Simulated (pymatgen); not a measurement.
# Li₂MoF₆ seen with X-rays and with neutrons

Li₂MoF₆, tetragonal, space group P4₂/mnm (No. 136), with a = 4.686 Å and c = 9.191 Å. Both patterns were computed from this one structure by kinematic theory, for Cu Kα₁ radiation (1.5406 Å) and neutrons of 1.225 Å (nuclear scattering alone). The axis Q = 4π sin θ/λ doesn’t depend on the wavelength, so lines of the same planes stand at the same place.

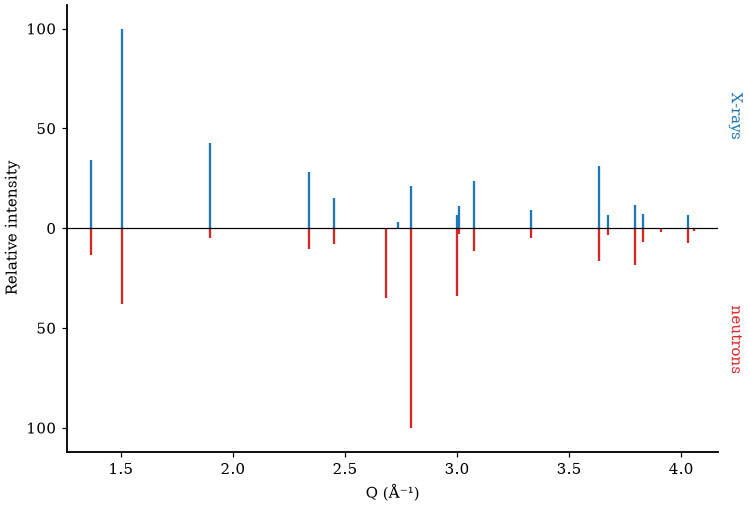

In the range that both cover, (101) (d = 4.175 Å) is the strongest line with X-rays and (113) (d = 2.250 Å) with neutrons. (113) goes from 21 % with X-rays to 100 % with neutrons. (101) goes from 100 % with X-rays to 38 % with neutrons. X-rays scatter from electrons, so Mo with 42 of them outweighs Li with 3, and the atoms' scattering falls off towards high Q. Neutrons scatter from nuclei, without such a fall-off, and with scattering lengths that have nothing to do with the number of electrons: 6.7 fm for Mo, 5.7 fm for F and −1.9 fm for Li. The negative sign of Li means a phase opposite to that of the other nuclei. The X-ray pattern was computed with the atoms at rest, the neutron pattern with B factors of 0.3 to 0.6 Å². Both patterns are scaled to their strongest line in the range shown; lines under about 1 % are missing.

Run times and hardware (pymatgen, Li2MoF6), all on 1 thread of Arm Neoverse V2, shared host:

| run | wall time |
| --- | --- |
| X-ray powder pattern | 1.2 s |
| neutron powder pattern | 1.2 s |
